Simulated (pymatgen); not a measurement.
# PbF₂ seen with X-rays and with neutrons

PbF₂ (space group Aea2, No. 41); a = 6.024 Å, b = 6.004 Å and c = 6.023 Å (computed by DFT). Both patterns were computed from this one structure by kinematic theory, for X-rays of 1.0533 Å and neutrons of 1.622 Å (nuclear scattering alone). The axis d doesn’t depend on the wavelength, so lines of the same planes stand at the same place.

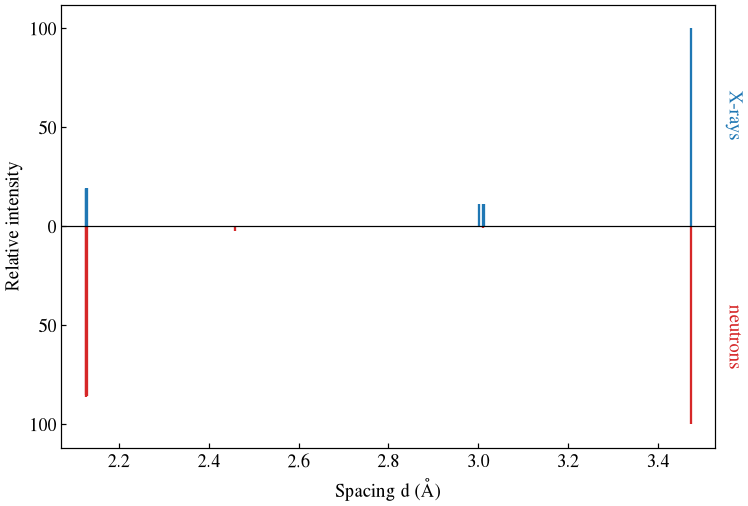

(111), at d = 3.474 Å, is the strongest line with both in the range shown. (022) goes from 19 % with X-rays to 86 % with neutrons. X-rays scatter from electrons, so Pb with 82 of them outweighs F with 9, and the atoms' scattering falls off towards small d. Neutrons scatter from nuclei, without such a fall-off, and with scattering lengths that have nothing to do with the number of electrons: 9.4 fm for Pb and 5.7 fm for F. The X-ray pattern was computed with B factors of 0.5 to 1.0 Å², the neutron pattern with B factors of 0.8 to 1.4 Å². Both patterns are scaled to their strongest line in the range shown; lines under about 0.5 % are missing. Whether PbF₂ takes this structure at room conditions isn't tested here.

Wall times of the underlying runs (pymatgen, PbF2), all on 1 thread of Arm Neoverse V1, shared host:

| run | wall time |
| --- | --- |
| X-ray powder pattern | 1.4 s |
| neutron powder pattern | 1.4 s |
